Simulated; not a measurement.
# I_F (+1) in a 54-atom cell of LiF (Fm-3m), part 2 of 3

Aim: the structure, spin and electronic states of I_F in LiF (Fm-3m) with charge +1. The model is a cell of 54 host atoms with 1 F taken out and 1 I put in.

Plane-wave PAW DFT, PBEsol and HSE06; relaxation and single points of a defect supercell at fixed charge in a uniform background.

So far. Step 2 (Relaxing the atoms, PBEsol): After 60 cycles the residual stands at 0.15, against 0.39 at cycle 31 and a least value of 0.0014. The cap of 60 cycles in the input ended the loop.

## Step 3: Geometry

Level of this step: plane-wave PAW DFT, PBEsol; relaxation of all atoms of a supercell at fixed charge in a uniform background; PAW set soft_1.

Random displacements of about 0.05 Å break the site symmetry at the start, so that the relaxation can reach a distorted minimum if there is one. Forces are taken at one point at (¼, ¼, ¼). The cell holds 1 electron fewer than the neutral one, with a uniform background that keeps it neutral on the whole. The electron count is odd, so at least one spin is unpaired; this run locks the moment at 1 μB.

The mend: a small smearing, so that levels that cross can share an electron.

The input, qp1_M1.relax_smeared/input.yaml:

```yaml
crystal:
  lattice:
    - [0.0, 2.00329385, 2.00329385]
    - [2.00329385, 0.0, 2.00329385]
    - [2.00329385, 2.00329385, 0.0]
  atoms:
    - { symbol: Li, position: [0.0, 0.0, 0.0] }
    - { symbol: F, position: [0.5, 0.5, 0.5] }
  supercell: [3, 3, 3]
  defects: [{ substitution: { at: 27, symbol: I } }]
total_charge: 1
basis:
  ecutwfc: 420
  xc_grid: 2
hamiltonian:
  xc: pbesol
  pseudopotentials: { kind: paw, paw: { folder: soft_1 }, xc_functional: pbe }
kpoints:
  mp_grid: { grid: [1, 1, 1], shift: [0.25, 0.25, 0.25] }
magnetization:
  spin_polarized: true
  initial_magnetization: 1
  spin_locking: { lock_magnetization: hard }
scf:
  occupations: { method: fermi_dirac, width: 0.01 }
  max_iter: 60
output:
  forces: true
  charged_corrections:
    epsilon: 2.09
    static_epsilon: 9.46
    defect_position: [0.5, 0.5, 0.5]
relax:
  f_tol: 0.02
  max_steps: 60
  random_displacement: { amplitude: 0.05, seed: 5049 }
checkpoint:
  write: "../qp1_M1.relax_smeared.run"
  compress: false
  write_wavefunctions: true
  write_every: 100000
```

Command:

```
dft run input.yaml --threads 4 --pin off --max-ram 14131MiB --backend cpu --events-out ev --progress --plain --runs-dir out
```

Numbers of over 12 decimals in the logs are rounded to 6 here.

Output:

```text
[...]
Crystal: 54 atoms, lattice volume = 434.138 Å³
Basis set: ecut = 420 eV, 8441 PW (Γ), exchange–correlation on 120×120×120 points (8 copies of the dense FFT grid, shifted against one another)
Bands: 194, of which v1, the nominal top of the filled ones, is band 140 counted from 1 (139 counted from 0)
Symmetry: 1 space group operations
k-points: 1
[...]
Starting moments: Σ|m| = 1 μB on 54 of 54 sites
[...]
SCF iter   1: F=—  HF=-33814.008510 eV  |F-HF|=—  |Δ(HF+E_count)|=         —  Δρ=4.72e-2 (↑4.05e-2 ↓4.72e-2)  dr2=4.88e1  dr2_m=2.24e-1  M=1.000 μB ∫|m|=1.024 μB  β_m=0.30  ethr=3.10e-3  ⟨swp⟩=8.0  Hψ=2028  notcnv=0  defer=74
[...]
SCF iter  21: F=-33801.018084 eV  HF=-33801.018084 eV  |F-HF|=1.75e-8  |Δ(HF+E_count)|=   1.34e-8  Δρ=2.99e-6 (↑6.24e-7 ↓2.99e-6)  dr2=3.64e-8  dr2_m=8.44e-9  M=1.000 μB ∫|m|=1.044 μB  ethr=1.16e-10  ⟨swp⟩=2.0  Hψ=479  notcnv=0
SCF 1 converged in 21 iterations: F = -33801.018084 eV  dr2 = 3.64e-8
[...]
relax step   1: F+E_penalty+E_count = -33801.01808354 eV  Δ(F+E_penalty+E_count) = +0.000e0 eV  max|allowed force component| = 6.112e0 eV/Å  Δτ_max = 0.0000 Å  (21 SCF iters, dr2 threshold 1.00e-5 eV, accepted)
[... the SCF cycles and remarks between the steps are left out from here to the last step ...]
relax step   2: F+E_penalty+E_count = -33805.48296956 eV  Δ(F+E_penalty+E_count) = -4.465e0 eV  max|allowed force component| = 2.696e0 eV/Å  Δτ_max = 0.1963 Å  (11 SCF iters, dr2 threshold 1.00e-4 eV, accepted)
relax step   3: F+E_penalty+E_count = -33806.80937818 eV  Δ(F+E_penalty+E_count) = -1.326e0 eV  max|allowed force component| = 1.219e0 eV/Å  Δτ_max = 0.2000 Å  (8 SCF iters, dr2 threshold 1.00e-4 eV, accepted)
relax step   4: F+E_penalty+E_count = -33807.14032677 eV  Δ(F+E_penalty+E_count) = -3.309e-1 eV  max|allowed force component| = 2.677e-1 eV/Å  Δτ_max = 0.0998 Å  (6 SCF iters, dr2 threshold 1.00e-4 eV, accepted)
relax step   5: F+E_penalty+E_count = -33807.09632577 eV  Δ(F+E_penalty+E_count) = +4.400e-2 eV  max|allowed force component| = 1.868e-1 eV/Å  Δτ_max = 0.1732 Å  (12 SCF iters, dr2 threshold 4.48e-6 eV, rejected (line search))
relax step   6: F+E_penalty+E_count = -33807.17760829 eV  Δ(F+E_penalty+E_count) = -3.728e-2 eV  max|allowed force component| = 6.775e-2 eV/Å  Δτ_max = 0.0717 Å  (10 SCF iters, accepted)
relax step   7: F+E_penalty+E_count = -33807.18132006 eV  Δ(F+E_penalty+E_count) = -3.712e-3 eV  max|allowed force component| = 2.184e-2 eV/Å  Δτ_max = 0.0121 Å  (8 SCF iters, accepted)
SCF iter   1: F=—  HF=-33807.181179 eV  |F-HF|=—  |Δ(HF+E_count)|=         —  Δρ=2.11e-4 (↑1.76e-4 ↓2.11e-4)  dr2=2.66e-4  dr2_m=8.67e-6  M=1.000 μB ∫|m|=1.106 μB  β_m=0.30  ethr=1.05e-6  ⟨swp⟩=5.0  Hψ=829  notcnv=0  defer=92
[...]
SCF iter   7: F=-33807.181824 eV  HF=-33807.181824 eV  |F-HF|=2.98e-10  |Δ(HF+E_count)|=   1.52e-8  Δρ=6.36e-7 (↑5.67e-7 ↓6.36e-7)  dr2=3.57e-9  dr2_m=3.52e-11  M=1.000 μB ∫|m|=1.106 μB  ethr=7.37e-12  ⟨swp⟩=1.0  Hψ=916  notcnv=0
SCF 8 converged in 7 iterations: F = -33807.181824 eV  dr2 = 3.57e-9
relax step   8: F+E_penalty+E_count = -33807.18182376 eV  Δ(F+E_penalty+E_count) = -5.037e-4 eV  max|allowed force component| = 1.161e-2 eV/Å  Δτ_max = 0.0035 Å  (7 SCF iters, accepted)
NSCF: frozen V_eff on 1 k-points
the band table was solved once a step of the walk had ended and its energy, with any forces and stress, was formed, with the checks that follow a solve (1778 applications of the Hamiltonian). They found nothing against the state; [...]
SCF converged after 7 iterations
Stability checked in part: among states of this total moment the steps that led to this state did not find it unstable. No probe was made; neither looks for a lower state of another moment (fixed_total_moment; see scf.lower_state_search)
Magnetization: 1.0000 μB (140.0000 up, 139.0000 down)
Absolute magnetization: 1.0789 μB (∫|ρ↑−ρ↓|, with the PAW one-centre terms)
[...]
Per-site moments (μB) at R_I (Å): [(6.3106339724063736e-6, 0.787971), (-4.540048044674819e-5, 0.818098), (2.226235078399702e-7, 0.794044), [... 51 left out ...]
Free energy (F): -33807.181824 eV
[...]
Internal energy: -33807.181823 eV  (E = F + TS)
E sigma→0 (E₀):  -33807.181824 eV
Entropy (-TS):   -0.000000 eV (-0.000 meV/atom)
Fermi energy:    4.121465 (↑ 7.592213, ↓ 4.121465) eV
[...]
--- Forces (eV/Å), atoms counted from 1 ---
  atom   1  Li     0.00073992     0.00021769     0.00103995
  atom   2  F      0.00253463     0.00494344    -0.00278293
  [... 7 atoms left out ...]
  atom  10  F      0.00283241    -0.00440141    -0.00294029
  [... 13 atoms left out ...]
  atom  24  F     -0.00210448    -0.00070041    -0.00218874
  [... 3 atoms left out ...]
  atom  28  I     -0.00300844    -0.00194658     0.00078264
  atom  29  Li     0.00307884     0.00633164     0.00644498
  [... 2 atoms left out ...]
  atom  32  F      0.00251372    -0.00405938    -0.00141441
  atom  33  Li     0.00435223     0.00432459     0.00363343
  [... 1 atom left out ...]
  atom  35  Li    -0.00292138    -0.01160702    -0.00019884
  [... 9 atoms left out ...]
  atom  45  Li     0.00369255     0.00514133     0.00289915
  [... 1 atom left out ...]
  atom  47  Li    -0.00700211    -0.00323957     0.00624963
  [... 3 atoms left out ...]
  atom  51  Li     0.00733384     0.01085158    -0.00407047
  [... 3 atoms left out ...]
  max |Σ_I F_I| component: 1.06e-5 eV/Å
--- Charged-cell corrections in eV (Makov–Payne, q = +1.000 e, ε = 9.460) ---
  F (periodic)     = -33807.181824  (uncorrected; the corrections below are reported, never added to it)
  E_corr1          = +0.290309  (monopole, q²α_M/2εL)
  F Makov-Payne    = -33806.891514  (F + E_corr1; no measured alignment; for a localised charge, not one spread in a band: unchecked)
  no potential alignment in this run, which stands beside a crystal: run the host's input off dft write-host-input, and read the two finished runs by dft place-levels (neither reads a slab, a wire or a sheet, whose cell leaves a vacuum)
--- Band table (eV) ---
[...]
--- Relaxed structure (8 steps of the walk, 7 accepted, 0 SCFs on fresh bases) ---
  F+E_penalty+E_count = -33807.18182376 eV   max|allowed force component| = 1.161e-2 eV/Å
  atoms:
    - { symbol: Li, position: [-9.332922025097275e-6, 9.684958643650977e-5, -0.000592] }
    - { symbol: F, position: [0.167180, 0.167799, 0.162494] }
    [... 7 atoms left out ...]
    - { symbol: F, position: [0.154960, 0.499012, 0.499203] }
    [... 13 atoms left out ...]
    - { symbol: F, position: [0.500466, 0.163758, 0.833933] }
    [... 3 atoms left out ...]
    - { symbol: I, position: [0.499369, 0.499660, 0.500467] }
    - { symbol: Li, position: [0.300644, 0.301023, 0.678230] }
    [... 2 atoms left out ...]
    - { symbol: F, position: [0.500792, 0.835786, 0.164956] }
    - { symbol: Li, position: [0.287225, 0.694723, 0.316357] }
    [... 1 atom left out ...]
    - { symbol: Li, position: [0.307040, 0.712260, 0.683651] }
    [... 9 atoms left out ...]
    - { symbol: Li, position: [0.693192, 0.287984, 0.315424] }
    [... 1 atom left out ...]
    - { symbol: Li, position: [0.712485, 0.303307, 0.682823] }
    [... 3 atoms left out ...]
    - { symbol: Li, position: [0.697645, 0.699959, 0.315250] }
    [... 3 atoms left out ...]
```

It took 88 s on 4 threads of Arm Neoverse V1, shared host; peak memory 1.3 GiB; 5.7 min of CPU time.

Relaxation path:

| step | energy less that of the first step (eV) | largest force component (eV/Å) |
| --- | --- | --- |
| 1 | 0.0000 | 6.1116 |
| 2 | -4.4649 | 2.6955 |
| 3 | -5.7913 | 1.2188 |
| 4 | -6.1222 | 0.2677 |
| 5 | -6.0782 | 0.1868 |
| 6 | -6.1595 | 0.0678 |
| 7 | -6.1632 | 0.0218 |
| 8 | -6.1637 | 0.0116 |

Relaxation step 5 was tried and not accepted.

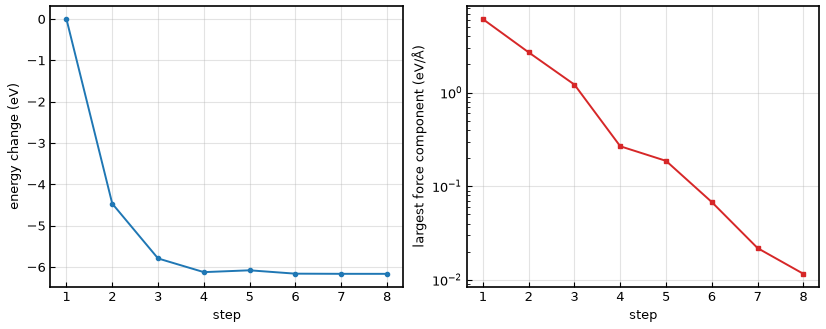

Energy and largest force along the relaxation.

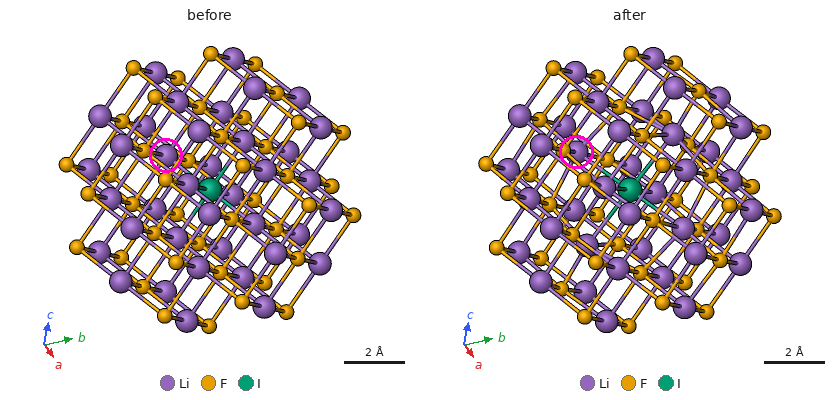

Before and after: the atoms that start within 5 Å of the centre. Li29, which moves most, is ringed if it is among them.

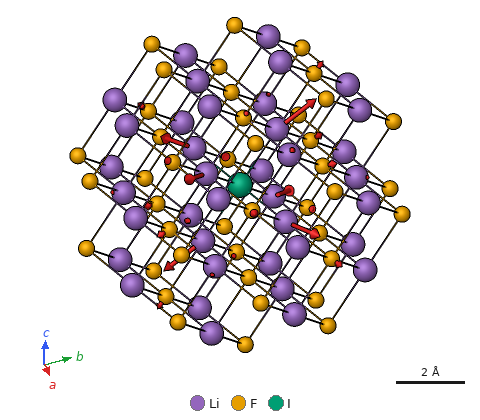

Displacements in the relaxation from the typed sites near the centre, exaggerated, the mean shift taken out; the longest in the cell stands for 0.43 Å.

The atoms that moved most (Å, from the sites as typed, ahead of the random displacement, the mean shift of all atoms taken out):

| atom | dx | dy | dz | length |
| --- | --- | --- | --- | --- |
| Li29 | -0.120 | -0.122 | -0.390 | 0.426 |
| Li51 | 0.096 | 0.083 | 0.387 | 0.407 |
| Li35 | 0.381 | -0.051 | 0.116 | 0.401 |
| Li47 | -0.079 | 0.378 | 0.095 | 0.398 |
| Li45 | -0.376 | 0.057 | -0.113 | 0.396 |
| Li33 | 0.071 | -0.374 | -0.108 | 0.396 |
| F10 | -0.006 | -0.070 | -0.076 | 0.103 |
| F22 | -0.070 | -0.006 | -0.076 | 0.103 |

The largest force component ends at 0.0116 eV/Å, within the tolerance of 0.02 eV/Å. The energy fell by 6.16 eV, counted from the randomly displaced start.

Neighbours of I28 at the end:

| atom | distance (Å) |
| --- | --- |
| Li47 | 2.380 |
| Li35 | 2.382 |
| Li33 | 2.385 |
| Li45 | 2.387 |
| Li29 | 2.395 |
| Li51 | 2.398 |
| F12 | 2.832 |
| F44 | 2.844 |
| F24 | 2.845 |
| F32 | 2.854 |
| F30 | 2.872 |
| F26 | 2.879 |

## Step 4: Geometry, HSE06

A change of functional changes the forces, most of all where a carrier localises, so the structure is relaxed again under HSE06.

The sampling is now the zone centre alone.

The input, qp1_M1.hrelax/input.yaml:

```yaml
crystal:
  checkpoint: "../qp1_M1.relax_smeared.run"
  host: checkpoint
total_charge: 1
basis:
  ecutwfc: 420
  xc_grid: 2
hamiltonian:
  xc: hse06
  pseudopotentials: { kind: paw, paw: { folder: soft_1 } }
kpoints:
  mp_grid: { grid: [1, 1, 1] }
magnetization:
  spin_polarized: true
  initial_magnetization: 1
  spin_locking: { lock_magnetization: hard }
scf:
  occupations: { method: fermi_dirac, width: 0.01 }
  max_iter: 60
output:
  forces: true
  charged_corrections:
    epsilon: 2.09
    static_epsilon: 9.46
    defect_position: [0.5, 0.5, 0.5]
relax:
  f_tol: 0.03
  max_steps: 40
  escape_saddle: false
checkpoint:
  read: "../qp1_M1.relax_smeared.run"
  write: "../qp1_M1.hrelax.run"
  compress: false
  write_wavefunctions: true
  write_every: 100000
```

Output:

```text
[...]
Warning: checkpoint.read: hamiltonian.xc differs: saved pbesol, current hse06; the SCF iterates under this deck's functional from the saved state
crystal.checkpoint: the structure is that of <dir>, a `relax` run, at its step 8: its result, under pbesol at a charge of 1 e; 54 atoms read, 0 with a starting moment; this deck's functional is hse06; crystal.structure_sha256 for this input is
exact exchange: scf.exx.singularity resolves to wigner_seitz, which cuts the screened interaction at the faces of the exchange supercell's Wigner-Seitz cell, so that each pair interacts once, at the shortest of its separations (the periodic images that this [...]
[...]
Crystal: 54 atoms, lattice volume = 434.138 Å³
Basis set: ecut = 420 eV, 8441 PW (Γ), exchange–correlation on 120×120×120 points (8 copies of the dense FFT grid, shifted against one another)
Bands: 194, of which v1, the nominal top of the filled ones, is band 140 counted from 1 (139 counted from 0)
Symmetry: 1 space group operations
[...]
k-points: 1
[...]
Starting moments: Σ|m| = 1 μB on 54 of 54 sites; this step starts from the density that it was given
[...]
iter 1 solved again at ethr=2.27e-4 eV; its pass at ethr=1.00e-1 eV (dr2=6.34e-1 eV) is discarded
[...]
SCF iter  11: F=-34138.347482 eV  HF=-34138.347482 eV  |F-HF|=2.81e-8  |Δ(HF+E_count)|=   1.17e-8  Δρ=2.20e-6 (↑1.93e-6 ↓2.20e-6)  dr2=3.79e-8  dr2_m=2.60e-9  M=1.000 μB ∫|m|=1.115 μB  ethr=6.73e-11  ⟨swp⟩=3.5  Hψ=812  notcnv=0
SCF 1 converged in 11 iterations: F = -34138.347482 eV  dr2 = 3.79e-8
[...]
Exchange kernel: α = 0.2500, screened, ω = 0.2079 Å⁻¹, Wigner–Seitz truncation, v(0) = 756.1773 eV·Å³, q-mesh 1×1×1, nearest image of the exchange supercell L = 8.50 Å, pair-density grid 36×36×36, without the augmentation charges, whose exchange is taken in [...]
Frozen-core exchange: fock
[...]
SCF iter   7: F=-34141.868043 eV  HF=-34141.868043 eV  |F-HF|=3.73e-7  |Δ(HF+E_count)|=   1.25e-5  Δρ=1.29e-5 (↑1.25e-5 ↓1.29e-5)  dr2=5.94e-7  dr2_m=4.63e-7  M=1.000 μB ∫|m|=1.161 μB  ethr=2.46e-8  ⟨swp⟩=4.5  Hψ=859  notcnv=0  defer=1
SCF 2 stopped early in 7 iterations: F = -34141.868043 eV  dr2 = 5.94e-7
  Residual-converged pass: ⟨swp⟩=3.0  Hψ=935  notcnv=0  max |occ|·‖R‖ = 6.6e-6 eV (tolerance 6.7e-6 eV)  dr2=5.96e-7  dr2_m=4.68e-7  dr2_onsite=1.65e-7  max |Δocc| = 0.0e0
hybrid outer 1: dexx = +7.688e-2 eV, tail = 2.53e-4 eV
SCF iter   1: F=—  HF=-34141.869687 eV  |F-HF|=—  |Δ(HF+E_count)|=         —  Δρ=2.29e-5 (↑2.14e-5 ↓2.29e-5)  dr2=2.61e-6  dr2_m=8.08e-8  M=1.000 μB ∫|m|=1.161 μB  β_m=0.30  ethr=4.53e-7  ⟨swp⟩=8.0  Hψ=927  notcnv=0
[...]
SCF iter   5: F=-34141.869690 eV  HF=-34141.869690 eV  |F-HF|=1.80e-8  |Δ(HF+E_count)|=   3.19e-8  Δρ=1.79e-6 (↑1.77e-6 ↓1.79e-6)  dr2=2.09e-8  dr2_m=1.20e-9  M=1.000 μB ∫|m|=1.161 μB  ethr=5.34e-11  ⟨swp⟩=4.0  Hψ=741  notcnv=0  defer=3
SCF 3 converged in 5 iterations: F = -34141.869690 eV  dr2 = 2.09e-8
[...]
hybrid outer 2: dexx = +1.632e-6 eV, tail = 9.07e-8 eV, Δε = 4.45e-3 eV (about 1.22e-4 eV left of the loop's levels), ΔF = 3.20e-3 eV/Å (tail 4.83e-4)
this state was not tested for a lower state beside it, because the functional holds exact exchange (a hybrid, or Hartree-Fock), whose exchange loop this test does not read (fock_operator); [...]
relax step   1: F+E_penalty+E_count = -34141.86969028 eV  Δ(F+E_penalty+E_count) = +0.000e0 eV  max|allowed force component| = 1.082e-1 eV/Å  Δτ_max = 0.0000 Å  (23 SCF iters, accepted)
[...]
relax step   2: F+E_penalty+E_count = -34141.87259261 eV  Δ(F+E_penalty+E_count) = -2.902e-3 eV  max|allowed force component| = 5.679e-2 eV/Å  Δτ_max = 0.0047 Å  (12 SCF iters, accepted)
[...]
relax step   3: F+E_penalty+E_count = -34141.87548613 eV  Δ(F+E_penalty+E_count) = -2.894e-3 eV  max|allowed force component| = 2.554e-2 eV/Å  Δτ_max = 0.0088 Å  (13 SCF iters, accepted)
hybrid SCF converged: 4 outer / 13 inner (+0 warm-up), last move |dexx| = 8.78e-10 eV, tail = 7.90e-9 eV
Magnetization: 1.0000 μB (140.0000 up, 139.0000 down)
Absolute magnetization: 1.1306 μB (∫|ρ↑−ρ↓|, with the PAW one-centre terms)
[...]
Per-site moments (μB) at R_I (Å): [(7.2491637897973915e-6, 0.789702), (-0.000144539, 0.818558), (-4.842162337319688e-6, 0.793254), [... 51 left out ...]
Free energy (F): -34141.875486 eV
[...]
Internal energy: -34141.875486 eV  (E = F + TS)
E sigma→0 (E₀):  -34141.875486 eV
Fermi energy:    3.779387 (↑ 7.390118, ↓ 3.779387) eV
[...]
--- Forces (eV/Å), atoms counted from 1 ---
  atom   1  Li     0.00063845     0.00020855     0.00075334
  atom   2  F      0.00395106     0.00525014     0.00421378
  [... 9 atoms left out ...]
  atom  12  F      0.01843626     0.00092758    -0.01484111
  [... 11 atoms left out ...]
  atom  24  F      0.00071670     0.01384319    -0.01198182
  [... 3 atoms left out ...]
  atom  28  I     -0.00083092     0.00004898    -0.00196946
  atom  29  Li    -0.00187922    -0.00117521     0.01877208
  [... 3 atoms left out ...]
  atom  33  Li     0.02193696     0.01090830    -0.00137008
  [... 1 atom left out ...]
  atom  35  Li    -0.01284322    -0.02553960     0.00307967
  [... 8 atoms left out ...]
  atom  44  F     -0.02043423     0.00026559     0.01286897
  atom  45  Li     0.01268430     0.02041815    -0.00178603
  [... 1 atom left out ...]
  atom  47  Li    -0.02491744    -0.01126486     0.00684332
  [... 3 atoms left out ...]
  atom  51  Li     0.00725562     0.00983323    -0.01779379
  [... 3 atoms left out ...]
  max |Σ_I F_I| component: 1.29e-5 eV/Å
--- Charged-cell corrections in eV (Makov–Payne, q = +1.000 e, ε = 9.460) ---
[...]
E_corr1          = +0.290309  (monopole, q²α_M/2εL)
[...]
--- Band table (eV) ---
[...]
guard bands above this table: 18 of the run's 194 bands. The solve was not asked for them (output.publish_guard_bands: true or output.eigenvalues: true publishes all)
--- Relaxed structure (3 steps of the walk, 3 accepted, 0 SCFs on fresh bases) ---
  F+E_penalty+E_count = -34141.87548613 eV   max|allowed force component| = 2.554e-2 eV/Å
  atoms:
    - { symbol: Li, position: [-1.2943210920351146e-5, 9.810763277429503e-5, -0.000618] }
    - { symbol: F, position: [0.167051, 0.167654, 0.162637] }
    [... 9 atoms left out ...]
    - { symbol: F, position: [0.165042, 0.500307, 0.832774] }
    [... 11 atoms left out ...]
    - { symbol: F, position: [0.500911, 0.163620, 0.833969] }
    [... 3 atoms left out ...]
    - { symbol: I, position: [0.499420, 0.499671, 0.500365] }
    - { symbol: Li, position: [0.300394, 0.300745, 0.678732] }
    [... 3 atoms left out ...]
    - { symbol: Li, position: [0.285760, 0.696162, 0.316495] }
    [... 1 atom left out ...]
    - { symbol: Li, position: [0.305558, 0.713861, 0.683374] }
    [... 8 atoms left out ...]
    - { symbol: F, position: [0.834272, 0.500209, 0.166091] }
    - { symbol: Li, position: [0.694676, 0.286522, 0.315449] }
    [... 1 atom left out ...]
    - { symbol: Li, position: [0.714168, 0.302004, 0.682414] }
    [... 3 atoms left out ...]
    - { symbol: Li, position: [0.698019, 0.700175, 0.315132] }
    [... 3 atoms left out ...]
```

Wall time 3.3 min (4 threads); peak memory 1.3 GiB.

Step by step:

| step | energy less that of the first step (eV) | largest force component (eV/Å) |
| --- | --- | --- |
| 1 | 0.0000 | 0.1082 |
| 2 | -0.0029 | 0.0568 |
| 3 | -0.0058 | 0.0255 |

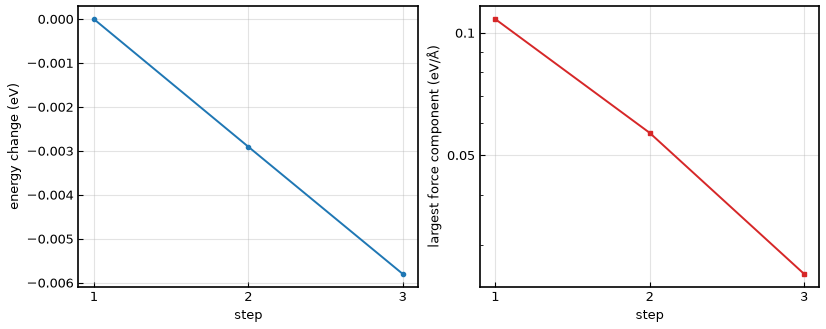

Energy and largest force along the relaxation.

The atoms that moved most (Å):

| atom | dx | dy | dz | length |
| --- | --- | --- | --- | --- |
| Li35 | 0.008 | -0.011 | 0.001 | 0.013 |
| Li47 | -0.010 | 0.008 | 0.002 | 0.013 |
| Li45 | -0.009 | 0.009 | 0.000 | 0.013 |
| Li33 | 0.009 | -0.008 | 0.000 | 0.012 |
| Li7 | 0.005 | -0.001 | 0.006 | 0.008 |
| Li37 | 0.001 | -0.004 | -0.007 | 0.008 |
| Li21 | -0.003 | -0.006 | 0.005 | 0.008 |
| Li41 | 0.003 | 0.006 | -0.005 | 0.008 |

The largest force component ends at 0.0255 eV/Å, within the tolerance of 0.03 eV/Å. The energy fell by 0.01 eV.

Neighbours of I28 at the end:

| atom | distance (Å) |
| --- | --- |
| Li47 | 2.389 |
| Li35 | 2.391 |
| Li33 | 2.393 |
| Li45 | 2.396 |
| Li29 | 2.398 |
| Li51 | 2.402 |
| F12 | 2.834 |
| F44 | 2.844 |
| F24 | 2.846 |
| F32 | 2.854 |
| F30 | 2.866 |
| F26 | 2.872 |

[end of part 2 of 3]

[Logs are printed without paths, hosts, clocks, repeated set-up lines and the standing remarks that a program may print on its own settings, such as how far it seeks lower states.]

[Hosts, paths, dates, database ids (printed as entryN), source tags and the programs' standing remarks are cut or masked in the printed files.]

[A defect's name tells the site on which it was built; relaxed atoms can leave that site.]

[For some hosts the program warned that the k-mesh of the response run may be too coarse for force constants and the static dielectric constant; such warnings are not shown here.]
